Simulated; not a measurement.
**Run report: CH$_{6}$FSSi (charge −1), single-point calculation**

The run: single-point calculation of CH$_{6}$FSSi, charge −1. Method and program: RKS PBE0-D4/def2-TZVPPD.

The geometry is the reactant side of a reaction. The reaction was set up to form C2–S4 and to break F1–C2 (atoms counted from 1 in the order of the input); sticks are drawn by distance alone. The geometry comes from this level: PBE0-D4/def2-TZVPD.

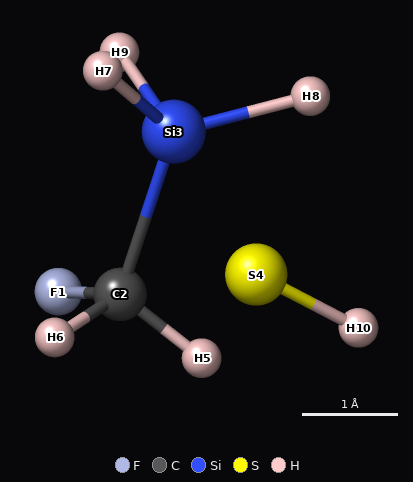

**Figure 1.** The structure as given in the input (ball-and-stick view, seen at a tilt; atoms are numbered from 1 in the order of the input). Bond lengths as drawn: C–F 1.42 Å, C–H 1.09 Å, C–Si 1.91 Å, H–S 1.34 Å and H–Si 1.49 to 1.54 Å.

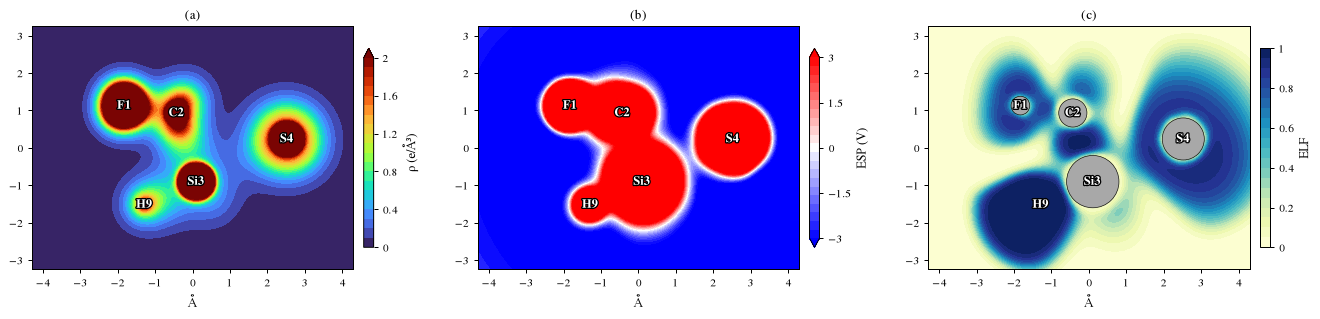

**Figure 2.** (a) total electron density; (b) molecular electrostatic potential; (c) ELF on the plane of atoms F1, C2 and Si3. Grey discs, where drawn, cover atomic cores. Atoms in the plane: F, C, Si, S and H. Si3···S4 (2.67 Å): ρ is about 0.32 e/Å³ halfway, with its minimum of 0.27 e/Å³ about 1.1 Å from Si; the ELF peaks at about 0.90 between the atoms.

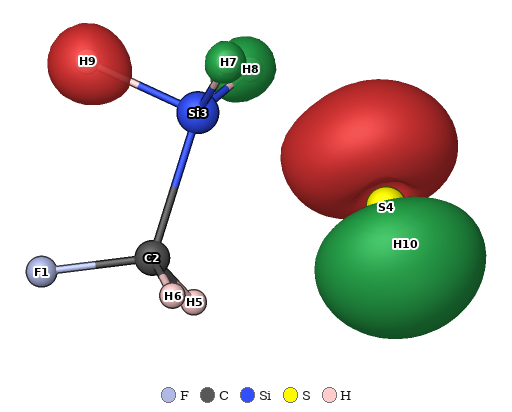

**Figure 3.** One frontier orbital at ±0.15 Å⁻³ᐟ² (green and red are the two phases), seen face on. The HOMO, at −1.40 eV.

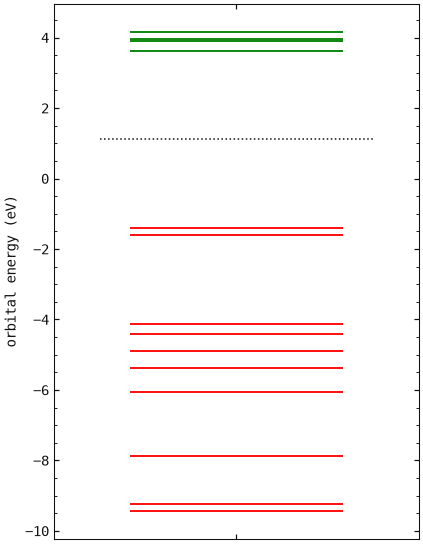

**Figure 4.** Orbital energies near the frontier; the dotted line parts filled from empty levels, and levels within 0.02 eV of each other stand side by side. Highest filled −1.40 eV, lowest empty 3.63 eV, 5.03 eV apart.

The input and output of the run follow.

The input
```yaml
crystal:
  periodic: [false, false, false]
  atoms:
    - {symbol: F, position_ang: [-0.563109, -2.062669, -1.042682]}
    - {symbol: C, position_ang: [-0.682795, -0.880154, -0.273610]}
    - {symbol: Si, position_ang: [0.790122, 0.323767, -0.453016]}
    - {symbol: S, position_ang: [-0.685951, 1.721520, 1.284166]}
    - {symbol: H, position_ang: [-0.800693, -1.180877, 0.770437]}
    - {symbol: H, position_ang: [-1.608543, -0.383347, -0.573276]}
    - {symbol: H, position_ang: [0.606733, 1.582096, -1.235746]}
    - {symbol: H, position_ang: [1.820423, 0.356554, 0.625631]}
    - {symbol: H, position_ang: [1.578406, -0.485113, -1.502000]}
    - {symbol: H, position_ang: [-0.454694, 1.008221, 2.400197]}
basis:
  gaussian: {orbitals: "def2-TZVPPD.json"}
total_charge: -1
hamiltonian: {xc: pbe0, dispersion: d4}
output: {orbitals: {seedname: orbitals}}
```

Command:
```bash
dft run in.yaml --threads 8 --pin off --events-out ev --progress --plain --max-ram 19148MiB
```

Output
```
Functional definition: PBE0
  name "PBE0"
  cite "Adamo & Barone, J. Chem. Phys. 110, 6158 (1999) doi:10.1063/1.478522"
  cite "Perdew, Burke & Ernzerhof, Phys. Rev. Lett. 77, 3865 (1996) doi:10.1103/PhysRevLett.77.3865"
  parent pbe
  parameter a = 0.25
  parameter kappa = 0.804
  parameter beta = 0.06672455060314922
  exchange = (1 - a)*pbe_x(kappa = kappa, mu = beta*pi^2/3) + a*exact_x
  correlation = pbe_c(beta = beta)
1403 factors; their error is unknown
mean field evaluation 1: about -22555.0842 eV, gradient 2.8e1 eV
mean field evaluation 2: about -22554.5207 eV, gradient 3.7e1 eV
mean field evaluation 4: about -22556.8049 eV, gradient 1.3e0 eV
mean field evaluation 8: about -22556.8506 eV, gradient 4.8e-2 eV
mean field -22556.85062429 eV, -828.9489708601 hartree, gradient 7.1e-5 eV, S^2 0.000000; 0 other end points of the search recorded, 0 dependent functions left out
reference -22556.85067604 eV, -828.9489727621 hartree; 26, 26 occupied and 252, 252 virtual orbitals, 1403 factors
Total energy: -22557.04995710 eV, -828.9562962057 hartree
```

Results in brief

- outcome: converged
- total energy: −22557.0500 eV
- mean-field energy: −22556.8507 eV
- dispersion energy: −0.1993 eV
- SCF solution under orbital rotations: stable
- HOMO: −1.40 eV
- LUMO: 3.63 eV
- hardware: 8 threads of Intel Xeon, 31 GiB of memory available, shared host
- wall time: 1.2 s (CPU time 7.8 s)
- peak memory: 0.76 GiB
